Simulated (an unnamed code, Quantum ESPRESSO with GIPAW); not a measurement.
# 7Li and 1H NMR of LiHF2, calculated

Aim: the magnetic shielding tensor of every site in LiHF2 and the field gradients at its nuclei.

Calculated with Quantum ESPRESSO with GIPAW 8.0dev (patched build); DFT, PBEsol, plane-wave PAW (pslibrary 1.0.0 recipes), scalar-relativistic, GIPAW; a patched development version of the program.

## 1. Set-up

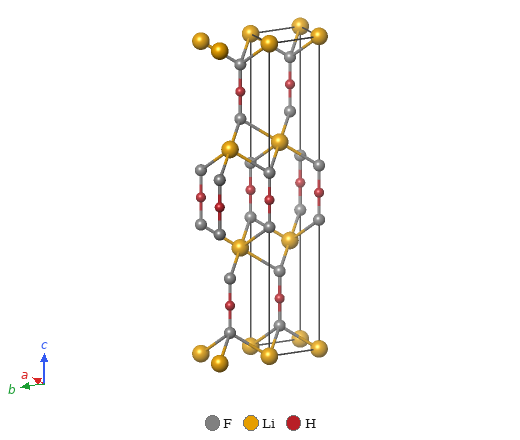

The starting structure, seen from a free direction (fluorine grey, lithium orange, hydrogen red). 1×2×1 cells are drawn. This picture shows the conventional cell, with its axes. Bonds to atoms that aren't drawn are left out. Some periodic images of atoms are drawn too.

The cell is a computed entry of the Materials Project; it need not be the form that is stable at ambient conditions.

This structure had its atoms relaxed beforehand (DFT, PBEsol, plane-wave PAW (pslibrary 1.0.0 recipes), Quantum ESPRESSO with GIPAW), starting from the database entry, since shieldings follow bond lengths closely.

## 2. The SCF step

GIPAW is a response on top of the ground state, so the wavefunctions come first. Their errors pass straight into the induced current, hence the tight threshold. No empty states are asked for: the response is solved without them. The mesh has a spacing of 0.42 Å⁻¹ at most. The PAW files were made with ld1.x from the pslibrary 1.0.0 recipes, with GIPAW reconstruction switched on (the recipe of F slightly mended, as the packaged one fails to give a sound file).

Input file scf.in:

```
&control
  calculation = 'scf'
  prefix = 'x'
  outdir = './tmp/'
  pseudo_dir = './'
/
&system
  ibrav = 0
  nat = 4
  ntyp = 3
  ecutwfc = 55
  ecutrho = 330
  nbnd = 9
/
&electrons
  conv_thr = 1.0d-10
  mixing_beta = 0.7
  electron_maxstep = 100
/
ATOMIC_SPECIES
  F 18.998 F.pbesol-n-kjpaw_psl.1.0.0-gipaw.UPF
  Li 6.940 Li.pbesol-sl-kjpaw_psl.1.0.0-gipaw.UPF
  H 1.008 H.pbesol-kjpaw_psl.1.0.0-gipaw.UPF
CELL_PARAMETERS angstrom
  1.46698359 0.84696337 4.36668872
  -1.46698359 0.84696337 4.36668872
  0.00000000 -1.69392674 4.36668872
ATOMIC_POSITIONS crystal
  F 0.58696010 0.58696010 0.58696010
  F 0.41303990 0.41303990 0.41303990
  Li 0.00000000 -0.00000000 0.00000000
  H 0.50000000 0.50000000 0.50000000
K_POINTS automatic
  6 6 6 0 0 0
```

Started as:

```sh
mpirun -np 4 pw.x -nk 4 -in scf.in > scf.out
```

Output:

```text
using ibrav=0 with symmetry is DISCOURAGED, use correct ibrav instead

     bravais-lattice index     =            0
     lattice parameter (alat)  =       8.8510  a.u.
     unit-cell volume          =     219.6797 (a.u.)^3
     number of atoms/cell      =            4
     number of atomic types    =            3
     number of electrons       =        18.00
     number of Kohn-Sham states=            9
     kinetic-energy cutoff     =      55.0000  Ry
     charge density cutoff     =     330.0000  Ry
     scf convergence threshold =      1.0E-10
     mixing beta               =       0.7000
     number of iterations used =            8  plain     mixing
     Exchange-correlation= SLA-PW-PSX-PSC
                           (   1   4  10   8   0   0   0)
[...]
F                 7.00    18.99800     F ( 1.00)
     Li                3.00     6.94000     Li( 1.00)
     H                 1.00     1.00800     H ( 1.00)

     12 Sym. Ops., with inversion, found
[...]
number of k points=    32
[...]
Dense  grid:    22163 G-vectors     FFT dimensions: (  54,  54,  54)

     Smooth grid:    12057 G-vectors     FFT dimensions: (  45,  45,  45)

     Check: negative core charge=   -0.000003

     Initial potential from superposition of free atoms

     starting charge      17.9952, renormalised to      18.0000
     Starting wfcs are   14 randomized atomic wfcs

     Self-consistent Calculation

     iteration #  1     ecut=    55.00 Ry     beta= 0.70
     Davidson diagonalization with overlap
     ethr =  1.00E-02,  avg # of iterations =  2.0

     total energy              =    -133.86513876 Ry
     estimated scf accuracy    <       0.26693108 Ry

     iteration #  2     ecut=    55.00 Ry     beta= 0.70
     Davidson diagonalization with overlap
     ethr =  1.48E-03,  avg # of iterations =  3.0

     total energy              =    -133.94820588 Ry
     estimated scf accuracy    <       0.16261375 Ry

     iteration #  3     ecut=    55.00 Ry     beta= 0.70
     Davidson diagonalization with overlap
     ethr =  9.03E-04,  avg # of iterations =  2.0

     total energy              =    -133.97966401 Ry
     estimated scf accuracy    <       0.00134903 Ry

[...]
total energy              =    -133.98086845 Ry
[...]
iteration #  9     ecut=    55.00 Ry     beta= 0.70
     Davidson diagonalization with overlap
     ethr =  4.36E-10,  avg # of iterations =  2.0

     total energy              =    -133.98086846 Ry
     estimated scf accuracy    <          6.4E-09 Ry

     iteration # 10     ecut=    55.00 Ry     beta= 0.70
     Davidson diagonalization with overlap
     ethr =  3.57E-11,  avg # of iterations =  3.3

     End of self-consistent calculation
     [one-electron energies left out]

!    total energy              =    -133.98086846 Ry
     total all-electron energy =      -414.836947 Ry
     estimated scf accuracy    <          3.6E-11 Ry

     The total energy is the sum of the following terms:
     one-electron contribution =     -57.60792161 Ry
     hartree contribution      =      36.88423549 Ry
     xc contribution           =     -23.24996597 Ry
     ewald contribution        =     -68.66790197 Ry
     one-center paw contrib.   =     -21.33931440 Ry

     convergence has been achieved in  10 iterations
[...]
JOB DONE.
```

It converged in 10 cycles to an estimated accuracy of 4e-11 Ry, on 32 irreducible k-points.

## 3. GIPAW: job nmr

The job finds the current that a weak uniform field induces (applied as a long wave, q_gipaw) and the field that this current makes at each nucleus. On atoms with p or d valence electrons much of the paramagnetic part arises close to the nucleus, where the PAW partial waves rebuild the true states. pawproj makes the reconstruction use the PAW data sets' own projectors.

Input file nmr.in:

```
&inputgipaw
  job = 'nmr'
  prefix = 'x'
  tmp_dir = './tmp/'
  restart_mode = 'from_scratch'
  verbosity = 'low'
  q_gipaw = 0.01
  spline_ps = .true.
  conv_threshold = 1.0d-14
  use_nmr_macroscopic_shape = .false.
  pawproj(1) = .true.
  pawproj(2) = .true.
  pawproj(3) = .true.
/
```

Started as:

```sh
mpirun -np 4 gipaw.x -in nmr.in > nmr.out
```

Output:

```text
[banner, memory and clock lines left out]
[a note of our patched build left out]

     Parallelizing q-star over 1 images

     IMPORTANT: XC functional enforced from input :
     Exchange-correlation= PBESOL
                           (   1   4  10   8   0   0   0)
     Any further DFT definition will be discarded
     Please, verify this is what you really want

     Check: negative core charge=   -0.000003
[...]
projs nearly linearly dependent: l=0  n1,n2= 1, 2  s=  0.99970544
[...]
WARNING: some symmetry operations do not permute x, y and z, so the susceptibility and the shape term are
     wrong: all shieldings move alike (in wurtzite BN nosym gave 13 and 6 ppm more at 3 and 6 points an axis).
     Run pw.x with nosym, and raise the mesh until the susceptibility stays

     alpha_pv=     79.6675 eV

     spline_ps is .false., expect some extrapolation errors

     q-space interpolation up to    66.00 Rydberg

     GIPAW job: nmr
     NMR macroscopic correction: no
[...]
Computing the magnetic susceptibility     isolve=0    ethr=  0.1000E-13
     Starting from scratch
     k-point #    1 of    32      pool #  1
[...]
End of magnetic susceptibility calculation

     f-sum rule (1st term):
           -14.1469          0.0000         -0.0000
             0.0000        -14.1469         -0.0000
             0.0000          0.0000        -14.1900

     f-sum rule (2nd term):
            -0.7217          0.0000          0.0000
             0.0000         -0.7217         -0.0000
            -0.0000         -0.0000         -0.6783

     f-sum rule (should be   -14.8635):
           -14.8687          0.0000          0.0000
             0.0000        -14.8687         -0.0000
             0.0000          0.0000        -14.8684

[... susceptibilities left out ...]
     Contributions to the NMR chemical shifts: -------------------------------

     Macroscopic shape contribution in ppm:                    0.00
             0.0000          0.0000          0.0000
             0.0000          0.0000          0.0000
             0.0000          0.0000          0.0000

     Core contribution in ppm:

     Atom  1  F   pos: ( -0.000000  0.000000  1.641685)  core sigma:         305.83
     Atom  2  F   pos: (  0.000000 -0.000000  1.155243)  core sigma:         305.83
     Atom  3  Li  pos: (  0.000000  0.000000  0.000000)  core sigma:           0.00
     Atom  4  H   pos: (  0.000000  0.000000  1.398464)  core sigma:           0.00

     Bare contribution in ppm:

     Atom  1  F   pos: ( -0.000000  0.000000  1.641685)  bare sigma:          97.57
[...]
Atom  2  F   pos: (  0.000000 -0.000000  1.155243)  bare sigma:          97.57
[...]
Atom  3  Li  pos: (  0.000000  0.000000  0.000000)  bare sigma:          12.66
[...]
Atom  4  H   pos: (  0.000000  0.000000  1.398464)  bare sigma:           5.19
[...]
Diamagnetic contribution in ppm:

     Atom  1  F   pos: ( -0.000000  0.000000  1.641685)  dia sigma:          43.46
[...]
Atom  2  F   pos: (  0.000000 -0.000000  1.155243)  dia sigma:          43.46
[...]
Atom  3  Li  pos: (  0.000000  0.000000  0.000000)  dia sigma:          70.10
[...]
Atom  4  H   pos: (  0.000000  0.000000  1.398464)  dia sigma:           0.71
[...]
Paramagnetic contribution in ppm:

     Atom  1  F   pos: ( -0.000000  0.000000  1.641685)  para sigma:         183.38
[...]
Atom  2  F   pos: (  0.000000 -0.000000  1.155243)  para sigma:         183.38
[...]
Atom  3  Li  pos: (  0.000000  0.000000  0.000000)  para sigma:          -1.50
[...]
Atom  4  H   pos: (  0.000000  0.000000  1.398464)  para sigma:           0.00
[...]
Paramagnetic US occ-occ contribution in ppm:

     Atom  1  F   pos: ( -0.000000  0.000000  1.641685)  para_oo sigma:          -1.24
[...]
Atom  2  F   pos: (  0.000000 -0.000000  1.155243)  para_oo sigma:          -1.24
[...]
Atom  3  Li  pos: (  0.000000  0.000000  0.000000)  para_oo sigma:          -0.01
[...]
Atom  4  H   pos: (  0.000000  0.000000  1.398464)  para_oo sigma:           0.00
[...]
Paramagnetic US L_R Q_R contribution in ppm:

     Atom  1  F   pos: ( -0.000000  0.000000  1.641685)  para_lq sigma:        -298.76
[...]
Atom  2  F   pos: (  0.000000 -0.000000  1.155243)  para_lq sigma:        -298.76
[...]
Atom  3  Li  pos: (  0.000000  0.000000  0.000000)  para_lq sigma:          -0.20
[...]
Atom  4  H   pos: (  0.000000  0.000000  1.398464)  para_lq sigma:           0.00
[...]
Total NMR chemical shifts in ppm: ---------------------------------------
     (adopting the Simpson convention for anisotropy and asymmetry)-----------

     Atom  1  F   pos: ( -0.000000  0.000000  1.641685)  Total sigma:         330.23
           294.6684         -0.0000         -0.0000
             0.0000        294.6684         -0.0000
             0.0000         -0.0000        401.3516

     F       1    anisotropy:    106.68    eta:    0.0000
[...]
Atom  2  F   pos: (  0.000000 -0.000000  1.155243)  Total sigma:         330.23
[... its tensor is left out ...]
     Atom  3  Li  pos: (  0.000000  0.000000  0.000000)  Total sigma:          81.05
            81.9065         -0.0000         -0.0000
             0.0000         81.9065          0.0000
             0.0000          0.0000         79.3461

     Li      3    anisotropy:     -2.56    eta:    0.0000
[...]
Atom  4  H   pos: (  0.000000  0.000000  1.398464)  Total sigma:           5.90
            -9.6062         -0.0000         -0.0000
            -0.0000         -9.6062         -0.0000
            -0.0000         -0.0000         36.9007

     H       4    anisotropy:     46.51    eta:    0.0000
[...]
```

The f-sum rule is met to 0.0052 of 14.9 (0.03 %). Converged shieldings require that this miss be small, but a small miss does not prove them. gipaw.x warns that with these symmetry operations the susceptibility and the shape term are unreliable; the other terms are not touched.

From the symmetric part of each tensor, with principal values σ11 ≤ σ22 ≤ σ33: σ_iso is their mean, the span is σ33 − σ11 and the skew 3(σ_iso − σ22)/span. (gipaw.x prints an anisotropy in another convention.)

```tsv
site	atom no.	atoms in cell	σ_iso (ppm)	span (ppm)	skew
F	1	2	330.2	106.7	1.00
Li	3	1	81.05	2.56	-1.00
H	4	1	5.90	46.51	1.00
```

The macroscopic shape term is switched off. For a spherical sample the valence susceptibility of this run would add about 7 ppm to every site, a rough estimate, since the susceptibility converges slowly and lacks part of the PAW terms, above all in hexagonal and trigonal cells. Differences within the crystal don't depend on it, but shieldings of different compounds can't be compared to better than a few ppm without it.

An axis of order three or more runs through F, Li and H, so two principal values coincide and the skew is ±1. In this run the largest span is that of F (site symmetry 3m), with principal values 294.7, 294.7 and 401.4 ppm. On F the most shielded direction lies along its short bond to H: a field along the bond can't mix the bonding orbital with those across it, so the paramagnetic term is smallest there.

How the isotropic values are made up (ppm). The core part is that of the free atom's core; bare is the current of the smooth valence states; the last two are what the PAW spheres add to the diamagnetic and the paramagnetic current:

```tsv
site	core	bare	reconstruction, dia	reconstruction, para
F	305.8	97.6	43.5	-116.6
Li	0.0	12.7	70.1	-1.7
H	0.0	5.2	0.7	0.0
```

## 4. Electric field gradients

2H has a quadrupole moment, which couples to the field gradient and broadens the lines. The gradient is a property of the ground-state density and needs no response; it is taken from a second code that counts the whole PAW charge. C_Q = eQV_zz/h, with Q = 0.00285783 barn for 2H.

This step: DFT, PBEsol, plane-wave PAW, default files (PAW set soft_2), scalar-relativistic, field gradients (unnamed code), on the same atoms.

Input file input.yaml:

```yaml
crystal:
  lattice:
    - [1.4669835874, 0.8469633691, 4.3666887241]
    - [-1.4669835874, 0.8469633691, 4.3666887241]
    - [0.0, -1.6939267382, 4.3666887241]
  atoms:
    - { symbol: F, position: [0.5869601, 0.5869601, 0.5869601] }
    - { symbol: F, position: [0.4130399, 0.4130399, 0.4130399] }
    - { symbol: Li, position: [0.0, 0.0, 0.0] }
    - { symbol: H, position: [0.5, 0.5, 0.5] }
kpoints:
  mp_grid: { grid: [7, 7, 7] }
scf:
  occupations: { method: fixed }
hamiltonian:
  xc: pbesol
output:
  forces: false
  stress: false
  efg: { quadrupole_moments_barn: { Li: -0.0401, H: 0.00285783 } }
```

Started as:

```sh
dft run input.yaml --threads 4 --pin off --max-ram 8192MiB --backend cpu --events-out ev --progress --plain --runs-dir out
```

Output:

```text
[... set-up, SCF cycles and energies left out ...]
--- PAW observables at the nuclei: V_zz in 10²¹ V/m², potentials from the cell's mean, atoms counted from 1 ---
  atom   1  F  V_zz =   +10.144042   η = 0.0000   by run symmetry: allowed
  atom   2  F  V_zz =   +10.144042   η = 0.0000   by run symmetry: allowed
  atom   3  Li V_zz =    +0.001533   η = 0.0000   by run symmetry: allowed   C_q = -0.0015 MHz
  atom   4  H  V_zz =    +1.032275   η = 0.0000   by run symmetry: allowed   C_q = +0.0713 MHz
[the lines on potentials at the nuclei are left out]
```

Elapsed: 0.44 s, on 4 threads; peak memory 0.27 GiB; 1.1 s of CPU time.

The same from gipaw.x, job efg, which warns that it leaves out the neighbours' augmentation charge. V_zz in 10²¹ V/m²:

```tsv
site	unnamed code	gipaw.x	η_Q, first	η_Q, second
F	10.144	10.313	0.00	0.00
H	1.032	4.992	0.00	0.00
```

Among gradients over 0.05 the ratio is farthest from one on H, by 384 %; the first column is used below.

## 5. Sites, surroundings and shifts

A shielding is counted from the bare nucleus and a shift from a reference compound, with the opposite sign. A fitted line does better than one reference, as its slope takes up part of the functional's error. For ¹H and ⁷Li, with little paramagnetic shielding, slope and scatter come mostly from geometry, vibration and the shape term.

To turn shieldings into shifts, lines fitted to measured solids are used. 7Li: δ = (87.45 − σ), zero at aqueous Li+, fitted to 8 measured values, from Li2CO3, Li2O, Li2S, Li2Si2O5, LiBr, LiCl, LiF and LiPF6, with a scatter of 0.96 ppm r.m.s., with σ taken with the shape term of a sphere (6.7 ppm here); 1H: δ = (29.71 − σ) / 1.204, zero at TMS, fitted to 11 measured values, from Ca(BH4)2, Ca(OH)2, CsH2PO4, LiBH4, LiH, MgH2, NaH, NaOH and NH4H2PO4, with a scatter of 0.61 ppm r.m.s., with σ taken with the shape term of a sphere (6.7 ppm here). Kinds of site that fitted badly were split off after the misses were seen, so the scatter is that of the points kept.

Covalently bonded atoms count as neighbours within 1.18 times the sum of their radii. Otherwise a cation's neighbours lie within 1.2 times its shortest bond (1.3 for large cations, each anion's radius taken off where they differ), and an anion's are the cations that count it.

```tsv
site	atom no.	atoms in cell	surroundings	bonds (Å)	δ_iso (ppm)	C_Q (MHz)	η_Q
F	1	2	bound to H and 3 Li	1.14 to 1.99	-	-	-
Li	3	1	LiF6	1.990	-0.30	-0.001	0.00
H	4	1	centred between two F	1.139	14.22	0.071	0.00
```

Simulated spectrum, 7Li fast MAS, 23.5 T (388.9 MHz), lines broadened by 0.5 ppm; rigid lattice, with dipolar and J couplings and satellite transitions left out: a single narrow line at -0.29 ppm.

Simulated spectrum, 1H MAS at 100 kHz, 16.4 T (698.3 MHz), lines broadened by 0.5 ppm; rigid lattice, with dipolar and J couplings left out: a single narrow line at 14.22 ppm.

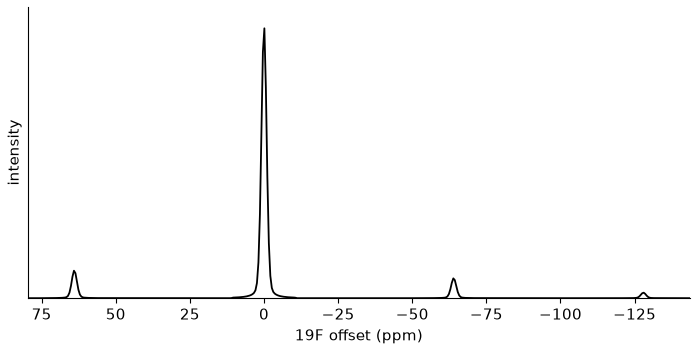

Simulated spectrum: 19F MAS at 30 kHz, 11.7 T (468.9 MHz), lines broadened by 2 ppm; the axis counts ppm from the isotropic position of F, as −Δσ; rigid lattice, with dipolar and J couplings left out. Lines over 1.5 % of the strongest (ppm: area): 64.0: 0.10, 0.0: 1.00, -64.0: 0.07, -128.0: 0.02. Spinning sidebands lie 64.0 ppm apart.

## 6. What the settings change

Each row names what was changed: the structure as given shows what the relaxation did; another q tests the long-wave limit; GIPAW's default projectors test the reconstruction; the other centring of the mesh tests the sampling; another mesh tests the sampling of the zone.

Changes of σ_iso (ppm) against the run above (PBEsol, cutoffs 55 and 330 Ry, mesh 6×6×6).

```tsv
run	f-sum miss	F	Li	H
structure as given	0.0052	+0.5	+0.02	+0.00
q_gipaw 0.03	0.0052	-0.1	+0.01	-0.00
GIPAW's own projectors	0.0052	-0.5	+0.01	-0.00
mesh shifted	0.0052	+0.0	-0.00	-0.00
mesh 8×8×8	0.0050	+0.0	-0.00	-0.00
```

The largest move is -0.5 ppm, on F, from GIPAW's own projectors.

## 7. Summary of results

```yaml
7li_shift: -0.30 ppm
1h_shift: 14.22 ppm
2h_size_of_c_q: 0.071 MHz
19f_shielding_without_shape_term: 330.2 ppm
```

**Reading.** 7Li has one site (LiF6), with isotropic shift -0.30 ppm. 1H has one site (centred between two F), with isotropic shift 14.22 ppm. Going to mesh 8×8×8 changes no isotropic shielding by more than 0.035 ppm, so the main run is converged in that respect. A higher cutoff was not carried through on these files. Hydrogen's values are less sure: spans of ¹H carry errors of some ppm on PAW files, the bulk susceptibility matters on its narrow scale, and it is treated as a fixed classical nucleus at 0 K. This build of gipaw.x prints that it is not audited and that its numbers are no references by themselves. It also reports spline_ps as false although the input sets it; why was not traced. The sphere term behind these shifts is unreliable in hexagonal and trigonal cells, by up to a few ppm.

[Banner, clock, file and message-heading lines were taken out of the pw.x and gipaw.x logs.]

[Logs are printed without paths, hosts, clocks, repeated set-up lines and the standing remarks that a program may print on its own settings, such as how far it seeks lower states.]

[Hosts, paths, dates, database ids (printed as entryN), source tags and the programs' standing remarks are cut or masked in the printed files.]

[Where no reference line passes its bar on scatter, no shift is given, so a measured shift of this compound may stand uncompared.]
